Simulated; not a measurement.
# GaP2H (singlet): correlated methods under varied settings at distance P2–P3 = 2.157 Å

What do other methods and options give for GaP2H (singlet) at this geometry, and how long do they take?

Method: the settings change from run to run; program: unnamed code, Gaussian basis.

37 further runs of the same task are left out: 2 for a mislabelled method, 2 for a known fault of the program, 26 that didn't finish, 7 set aside as unsound or not needed.

## Step 1: What is computed

The geometry derives from a PBE0/def2-TZVP stationary point (not a proven minimum). One bond is set to the value named and the two fragments are kept rigid. No spin-orbit coupling is included. The filled d shell of Ga may be among the frozen orbitals whatever the setting's name suggests; the logs give the count.

4 atoms, charge 0, spin multiplicity 1.

Atoms are counted from 1 here; the program's logs count them from 0.

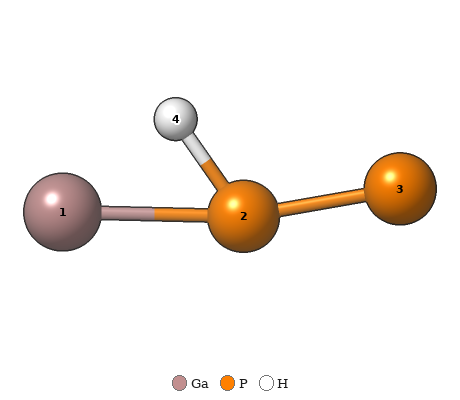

The structure; gallium pink, phosphorus orange, hydrogen white; atoms are numbered from 1 in the order of the file.

## Step 2: CCSD(T)/6-31G*

Input file in.yaml:

```yaml
crystal:
  periodic: [false, false, false]
  atoms:
    - {symbol: Ga, position_ang: [-0.000007, -0.270214, 2.156928]}
    - {symbol: P, position_ang: [0.000002, -0.453087, -0.287998]}
    - {symbol: P, position_ang: [-0.000011, -0.189413, -2.428821]}
    - {symbol: H, position_ang: [0.000015, 0.912714, 0.559891]}
basis:
  gaussian: {orbitals: "6-31G*"}
magnetization: {spin_polarized: true, initial_magnetization: 0}
hamiltonian: {xc: {name: B3LYP}, pseudopotentials: {relativity: scalar}}
correlation: {method: ccsd_t, electrons: outside_noble_gas}
```

Run with:

```sh
> dft run in.yaml --threads 1 --pin off --events-out ev --progress --plain --max-ram 2393MiB
```

Output, cut to the lines that bear on the results:

```text
Functional definition: B3LYP
  name "B3LYP"
  cite "Stephens, Devlin, Chabalowski & Frisch, J. Phys. Chem. 98, 11623 (1994) doi:10.1021/j100096a001"
  cite "Becke, Phys. Rev. A 38, 3098 (1988) doi:10.1103/PhysRevA.38.3098"
  cite "Lee, Yang & Parr, Phys. Rev. B 37, 785 (1988) doi:10.1103/PhysRevB.37.785"
  cite "Vosko, Wilk & Nusair, Can. J. Phys. 58, 1200 (1980) doi:10.1139/p80-159"
[...]
672 factors; integrals over basis functions are off by at most 1.0e-3 eV
[...]
mean field -71418.20534900 eV, -2624.5706375775 hartree, gradient 2.9e-6 eV, S^2 0.441821; 6 other end points of the search recorded, 0 dependent functions left out
24 core orbitals not correlated: weight in the atoms' cores, before any rotation towards them, 0.998 or more for the frozen orbitals, at most 0.001 for the correlated occupied ones
reference -71336.91515547 eV, -2621.5832780656 hartree; 7, 7 occupied and 44, 44 virtual orbitals, 672 factors
second order -7.60546117 eV of doubles, -0.40874166 eV of singles
cycle   1  -7.82288862 eV  change    1.9e-1 eV  update   1.5e-1
[...]
cycle  18  -8.38372018 eV  change    1.8e-6 eV  update   1.1e-5
perturbative correction -0.55628265 eV, -0.0204430105 hartree
Total energy: -71345.85515830 eV, -2621.9118171100 hartree
Relativity: scalar
```

Wall time 18 s (1 thread of Arm Neoverse V2, shared host).

From the report: ⟨S²⟩ of the determinant 0.442 (pure singlet: 0.00); correlation -8.9400 eV; T1 0.038; largest double amplitude 0.05. The orbitals are Kohn-Sham ones, so correlation energy and T1 don't compare with those on Hartree-Fock orbitals.

## Step 3: MP2 on RHF/cc-pVDZ

Input file in.yaml:

```yaml
crystal:
  periodic: [false, false, false]
  atoms:
    - {symbol: Ga, position_ang: [-0.000007, -0.270214, 2.156928]}
    - {symbol: P, position_ang: [0.000002, -0.453087, -0.287998]}
    - {symbol: P, position_ang: [-0.000011, -0.189413, -2.428821]}
    - {symbol: H, position_ang: [0.000015, 0.912714, 0.559891]}
basis:
  gaussian: {orbitals: cc-pVDZ}
magnetization: {spin_polarized: false}
correlation: {method: mp2, electrons: all}
output: {forces: true}
```

The command is unchanged.

Output, cut to the lines that bear on the results:

```text
Functional definition: HF
  name "HF"
  cite "Fock, Z. Phys. 61, 126 (1930) doi:10.1007/BF01340294"
  parent pbe
[...]
752 factors; integrals over basis functions are off by at most 1.1e-3 eV
[...]
mean field -70890.98258506 eV, -2605.1955583672 hartree, gradient 6.1e-6 eV, S^2 0.000000; 6 other end points of the search recorded, 0 dependent functions left out; unrestricted orbitals would lower it
reference -70890.98258506 eV, -2605.1955583672 hartree; 31, 31 occupied and 37, 37 virtual orbitals, 752 factors
second order -8.67405240 eV of doubles, -0.00000000 eV of singles
[...]
Total energy: -70899.65663746 eV, -2605.5143239133 hartree
Atom 0 at    -0.000007    -0.270214     2.156928 Å, force    -0.000001    -0.083275     0.025954 eV/Å
Atom 1 at     0.000002    -0.453087    -0.287998 Å, force    -0.000019     0.748456    -3.212355 eV/Å
Atom 2 at    -0.000011    -0.189413    -2.428821 Å, force     0.000022    -0.403976     3.554011 eV/Å
Atom 3 at     0.000015     0.912714     0.559891 Å, force    -0.000002    -0.261204    -0.367609 eV/Å
Dipole moment:     0.000000     0.001705     0.785834 e Å
```

Wall time 4.6 s (1 thread of Arm Neoverse V2, shared host).

## Step 4: MP2 on UHF/cc-pVDZ

in.yaml: that of step 3 with these lines changed.

```diff
@@ -9,4 +9,5 @@
   gaussian: {orbitals: cc-pVDZ}
-magnetization: {spin_polarized: false}
-correlation: {method: mp2, electrons: all}
+magnetization: {spin_polarized: true, initial_magnetization: 0}
+correlation: {method: mp2, electrons: valence}
+scf: {lower_state_search: off}
 output: {forces: true}
```

Launched as before.

Output, cut to the lines that bear on the results:

```text
Functional definition: HF
  name "HF"
  cite "Fock, Z. Phys. 61, 126 (1930) doi:10.1007/BF01340294"
  parent pbe
[...]
752 factors; integrals over basis functions are off by at most 1.1e-3 eV
[...]
mean field -70891.47705249 eV, -2605.2137297098 hartree, gradient 2.7e-6 eV, S^2 0.934177; 2 other end points of the search recorded, 0 dependent functions left out
19 core orbitals not correlated: weight in the atoms' cores, before any rotation towards them, 1.000 or more for the frozen orbitals, at most 0.000 for the correlated occupied ones
reference -70891.47705249 eV, -2605.2137297098 hartree; 12, 12 occupied and 37, 37 virtual orbitals, 752 factors
second order -7.38565782 eV of doubles, -0.00000000 eV of singles
[...]
Total energy: -70898.86271031 eV, -2605.4851476286 hartree
Atom 0 at    -0.000007    -0.270214     2.156928 Å, force    -0.000003    -0.248437    -0.132747 eV/Å
Atom 1 at     0.000002    -0.453087    -0.287998 Å, force    -0.000006     0.939353    -1.050848 eV/Å
Atom 2 at    -0.000011    -0.189413    -2.428821 Å, force     0.000013    -0.125532     2.186984 eV/Å
Atom 3 at     0.000015     0.912714     0.559891 Å, force    -0.000005    -0.565384    -1.003389 eV/Å
Dipole moment:    -0.000001     0.035911     0.630460 e Å
Checks for a lower state left out: starts, cluster_reference, orbital_swaps, neighbouring_geometries, increment
```

Run time: 6.5 s. Hardware: 1 thread of Arm Neoverse V2, shared host.

From the report: ⟨S²⟩ of the determinant 0.934 (pure singlet: 0.00). The determinant is far from a pure spin state, so its energy mixes those of several spin states (harmless only where they are near-degenerate, as at dissociation).

## Step 5: BCCD(T) on RHF/cc-pVDZ

in.yaml: that of step 4 with these lines changed.

```diff
@@ -9,5 +9,5 @@
   gaussian: {orbitals: cc-pVDZ}
-magnetization: {spin_polarized: true, initial_magnetization: 0}
-correlation: {method: mp2, electrons: valence}
-scf: {lower_state_search: off}
+magnetization: {spin_polarized: false}
+correlation: {method: bccd_t, electrons: outside_noble_gas}
+accuracy: high
 output: {forces: true}
```

Launched as before.

Output, cut to the lines that bear on the results:

```text
Functional definition: HF
  name "HF"
  cite "Fock, Z. Phys. 61, 126 (1930) doi:10.1007/BF01340294"
  parent pbe
[...]
1419 factors; integrals over basis functions are off by at most 4.4e-9 eV
[...]
mean field -70890.98272146 eV, -2605.1955633797 hartree, gradient 2.5e-8 eV, S^2 0.000000; 7 other end points of the search recorded, 0 dependent functions left out; unrestricted orbitals would lower it
determinant -70890.98272146 eV, -2605.1955633797 hartree, with singles and doubles -70899.71784331 eV, -2605.5165731868 hartree
determinant -70889.09959659 eV, -2605.1263598173 hartree, with singles and doubles -70897.66105610 eV, -2605.4409876510 hartree
24 core orbitals not correlated: weight in the atoms' cores, before any rotation towards them, 0.999 or more for the frozen orbitals, at most 0.001 for the correlated occupied ones
reference -70890.98272146 eV, -2605.1955633797 hartree; 7, 7 occupied and 37, 37 virtual orbitals, 1419 factors
second order -7.60475296 eV of doubles, -0.00000000 eV of singles
cycle   1  -8.66365821 eV  change    7.1e-2 eV  update   2.8e-2
[...]
cycle  25  -8.68314590 eV  change   2.3e-10 eV  update  9.3e-10
perturbative correction -0.58716252 eV, -0.0215778246 hartree
[...]
Total energy: -70900.25302988 eV, -2605.5362409305 hartree
Atom 0 at    -0.000007    -0.270214     2.156928 Å, force    -0.000003    -0.042938     0.329934 eV/Å
Atom 1 at     0.000002    -0.453087    -0.287998 Å, force    -0.000014     0.356445    -2.888717 eV/Å
Atom 2 at    -0.000011    -0.189413    -2.428821 Å, force     0.000017    -0.289879     2.776050 eV/Å
Atom 3 at     0.000015     0.912714     0.559891 Å, force    -0.000000    -0.023629    -0.217266 eV/Å
Dipole moment:    -0.000000     0.001533     0.654411 e Å
```

It took 19 s on 1 thread of Arm Neoverse V2, shared host; peak memory 0.3 GiB.

From the report: correlation -9.2703 eV; largest double amplitude 0.09.

## Step 6: CISD/cc-pVDZ

in.yaml: that of step 5 with these lines changed.

```diff
@@ -8,6 +8,5 @@
 basis:
-  gaussian: {orbitals: cc-pVDZ}
-magnetization: {spin_polarized: false}
-correlation: {method: bccd_t, electrons: outside_noble_gas}
-accuracy: high
+  gaussian: {orbitals: cc-pVDZ, fitting: {mean_field: def2-universal-jkfit}}
+correlation: {active_space: {ras: {orbitals: [12, 0, 37], electrons: 24, max_holes: 2, max_particles: 2}, fixed_orbitals: true}}
+scf: {lower_state_search: full}
 output: {forces: true}
```

The command is unchanged.

Output, cut to the lines that bear on the results:

```text
Functional definition: HF
  name "HF"
  cite "Fock, Z. Phys. 61, 126 (1930) doi:10.1007/BF01340294"
  parent pbe
[...]
540 factors; integrals over basis functions are off by at most 3.9e-1 eV
[...]
mean field -70890.97888211 eV, -2605.1954222863 hartree, gradient 1.8e-6 eV, S^2 0.000000; 6 other end points of the search recorded, 0 dependent functions left out
reference -70890.97888211 eV, -2605.1954222863 hartree; 31, 31 occupied and 37, 37 virtual orbitals, 540 factors
state -70898.86223361 eV, -2605.4851301105 hartree
[...]
Total energy: -70898.86223361 eV, -2605.4851301105 hartree
Atom 0 at    -0.000007    -0.270214     2.156928 Å, force    -0.000003    -0.151368     0.091876 eV/Å
Atom 1 at     0.000002    -0.453087    -0.287998 Å, force    -0.000014     0.755838    -2.727514 eV/Å
Atom 2 at    -0.000011    -0.189413    -2.428821 Å, force     0.000019    -0.302896     3.260873 eV/Å
Atom 3 at     0.000015     0.912714     0.559891 Å, force    -0.000002    -0.301574    -0.625235 eV/Å
Dipole moment:    -0.000001     0.006768     0.769663 e Å
```

Run time: 24 s. Hardware: 1 thread of Arm Neoverse V2, shared host; peak memory 0.36 GiB.

From the report: 285,937 determinants.

## Step 7: CCSD(T) on RHF/6-31G*

Input file in.yaml:

```yaml
crystal:
  periodic: [false, false, false]
  atoms:
    - {symbol: Ga, position_ang: [-0.000007, -0.270214, 2.156928]}
    - {symbol: P, position_ang: [0.000002, -0.453087, -0.287998]}
    - {symbol: P, position_ang: [-0.000011, -0.189413, -2.428821]}
    - {symbol: H, position_ang: [0.000015, 0.912714, 0.559891]}
basis:
  gaussian: {orbitals: "6-31G*", point_charges: [{charge: 1.00, position_ang: [3.031, -0.899, 0.943]}]}
magnetization: {spin_polarized: false}
correlation: {method: ccsd_t, electrons: valence}
```

The command is unchanged.

Output, cut to the lines that bear on the results:

```text
Functional definition: HF
  name "HF"
  cite "Fock, Z. Phys. 61, 126 (1930) doi:10.1007/BF01340294"
  parent pbe
[...]
673 factors; integrals over basis functions are off by at most 1.0e-3 eV
[...]
mean field -70883.48029448 eV, -2604.9198542735 hartree, gradient 2.5e-6 eV, S^2 0.000000; 8 other end points of the search recorded, 0 dependent functions left out; unrestricted orbitals would lower it
determinant -70883.48029448 eV, -2604.9198542735 hartree, with singles and doubles -70896.09074051 eV, -2605.3832796176 hartree
determinant -70882.20314133 eV, -2604.8729197610 hartree, with singles and doubles -70894.78634086 eV, -2605.3353438144 hartree
19 core orbitals not correlated: weight in the atoms' cores, before any rotation towards them, 1.000 or more for the frozen orbitals, at most 0.000 for the correlated occupied ones
reference -70883.48029448 eV, -2604.9198542735 hartree; 12, 12 occupied and 44, 44 virtual orbitals, 673 factors
second order -11.97316007 eV of doubles, -0.00000000 eV of singles
cycle   1  -12.61277723 eV  change   -2.3e-3 eV  update   5.4e-3
[...]
cycle  14  -12.61944906 eV  change    1.6e-5 eV  update   7.9e-6
perturbative correction -0.59281530 eV, -0.0217855604 hartree
Total energy: -70896.69255884 eV, -2605.4053960332 hartree
```

Wall time 8.5 s (1 thread of Arm Neoverse V2, shared host).

From the report: correlation -13.2123 eV; T1 0.038; largest double amplitude 0.05.

## Step 8: CCSD(T)/cc-pVDZ

in.yaml: that of step 7 with these lines changed.

```diff
@@ -8,4 +8,5 @@
 basis:
-  gaussian: {orbitals: "6-31G*", point_charges: [{charge: 1.00, position_ang: [3.031, -0.899, 0.943]}]}
+  gaussian: {orbitals: cc-pVDZ}
 magnetization: {spin_polarized: false}
+hamiltonian: {xc: {name: PBE}}
 correlation: {method: ccsd_t, electrons: valence}
```

Same command.

Output, cut to the lines that bear on the results:

```text
Functional definition: PBE
  name "PBE"
  cite "Perdew, Burke & Ernzerhof, Phys. Rev. Lett. 77, 3865 (1996) doi:10.1103/PhysRevLett.77.3865"
  parent pbe
[...]
752 factors; integrals over basis functions are off by at most 1.1e-3 eV
[...]
mean field -70952.93661370 eV, -2607.4723269256 hartree, gradient 5.2e-6 eV, S^2 0.000000; 1 other end points of the search recorded, 0 dependent functions left out; unrestricted orbitals would lower it
unrestricted determinant -70891.47705248 eV, -2605.2137297098 hartree, S^2 0.9342
19 core orbitals not correlated: weight in the atoms' cores, before any rotation towards them, 1.000 or more for the frozen orbitals, at most 0.000 for the correlated occupied ones
reference -70889.58918387 eV, -2605.1443518180 hartree; 12, 12 occupied and 37, 37 virtual orbitals, 752 factors
second order -9.66169870 eV of doubles, -0.84921170 eV of singles
cycle   1  -9.56256422 eV  change    9.3e-1 eV  update   2.0e-1
[...]
cycle  12  -10.37755467 eV  change    4.5e-6 eV  update   1.9e-5
perturbative correction -0.69395772 eV, -0.0255024757 hartree
Total energy: -70900.66069626 eV, -2605.5512223938 hartree
```

Run time: 6 s. Hardware: 1 thread of Arm Neoverse V2, shared host.

From the report: correlation -11.0715 eV; T1 0.023; largest double amplitude 0.09. The orbitals are Kohn-Sham ones, so correlation energy and T1 don't compare with those on Hartree-Fock orbitals.

## Step 9: CCSD on UHF/cc-pVDZ

in.yaml: that of step 8 with these lines changed.

```diff
@@ -9,4 +9,4 @@
   gaussian: {orbitals: cc-pVDZ}
-magnetization: {spin_polarized: false}
-hamiltonian: {xc: {name: PBE}}
-correlation: {method: ccsd_t, electrons: valence}
+magnetization: {spin_polarized: true, initial_magnetization: 0}
+correlation: {method: ccsd, electrons: valence}
+output: {forces: true}
```

Launched as before.

Output, cut to the lines that bear on the results:

```text
Functional definition: HF
  name "HF"
  cite "Fock, Z. Phys. 61, 126 (1930) doi:10.1007/BF01340294"
  parent pbe
[...]
752 factors; integrals over basis functions are off by at most 1.1e-3 eV
[...]
mean field -70891.47705249 eV, -2605.2137297098 hartree, gradient 2.7e-6 eV, S^2 0.934177; 13 other end points of the search recorded, 0 dependent functions left out
determinant -70891.47705249 eV, -2605.2137297098 hartree, with singles and doubles -70900.16665395 eV, -2605.5330666737 hartree
determinant -70891.32847348 eV, -2605.2082695322 hartree, with singles and doubles -70899.88384024 eV, -2605.5226734617 hartree
determinant -70891.47705249 eV, -2605.2137297098 hartree, with singles and doubles -70900.21432265 eV, -2605.5348184659 hartree
determinant -70891.32847348 eV, -2605.2082695322 hartree, with singles and doubles -70899.89538001 eV, -2605.5230975403 hartree
[...]
19 core orbitals not correlated: weight in the atoms' cores, before any rotation towards them, 1.000 or more for the frozen orbitals, at most 0.000 for the correlated occupied ones
reference -70891.47705249 eV, -2605.2137297098 hartree; 12, 12 occupied and 37, 37 virtual orbitals, 752 factors
second order -7.38565782 eV of doubles, -0.00000000 eV of singles
cycle   1  -8.73727115 eV  change   -9.9e-7 eV  update   2.6e-6
[...]
cycle  11  -8.73726726 eV  change    1.7e-7 eV  update   1.3e-7
[...]
Total energy: -70900.21431975 eV, -2605.5348183594 hartree
Atom 0 at    -0.000007    -0.270214     2.156928 Å, force    -0.000003    -0.135936     0.084356 eV/Å
Atom 1 at     0.000002    -0.453087    -0.287998 Å, force    -0.000009     0.569889    -1.980572 eV/Å
Atom 2 at    -0.000011    -0.189413    -2.428821 Å, force     0.000014    -0.196932     2.465236 eV/Å
Atom 3 at     0.000015     0.912714     0.559891 Å, force    -0.000002    -0.237021    -0.569020 eV/Å
Dipole moment:    -0.000001     0.016038     0.663416 e Å
```

Wall time 63 s (1 thread of Arm Neoverse V2, shared host); peak memory 0.27 GiB.

From the report: ⟨S²⟩ of the determinant 0.934 (pure singlet: 0.00); correlation -8.7373 eV; T1 0.067; largest double amplitude 0.05. The determinant is far from a pure spin state, so its energy mixes those of several spin states (harmless only where they are near-degenerate, as at dissociation).

## Step 10: All runs side by side

```tsv
level	correlated	functions	energy (eV)	time
CCSD(T)/6-31G* (on B3LYP orbitals, relativity set)	outside noble gas	75	-71345.8552	18 s
MP2 on RHF/cc-pVDZ	all	68	-70899.6566	4.6 s
MP2 on UHF/cc-pVDZ	valence	68	-70898.8627	6.5 s
BCCD(T) on RHF/cc-pVDZ	outside noble gas	68	-70900.2530	19 s
CISD/cc-pVDZ	valence	68	-70898.8622	24 s
CCSD(T) on RHF/6-31G* (beside a point charge)	valence	75	-70896.6926	8.5 s
CCSD(T)/cc-pVDZ (on PBE orbitals)	valence	68	-70900.6607	6 s
CCSD on UHF/cc-pVDZ	valence	68	-70900.2143	63 s
```

## Step 11: Outcome

| quantity | value |
| --- | --- |
| runs | 8 |
| quickest | MP2 on RHF/cc-pVDZ, 4.6 s |
| slowest | CCSD on UHF/cc-pVDZ, 63 s |

**Reading.** Total energies in different bases, with other cores or another treatment of relativity can't be set against each other. CCSD on UHF/cc-pVDZ took 14 times as long as MP2 on RHF/cc-pVDZ; the jobs differ in more than the method.
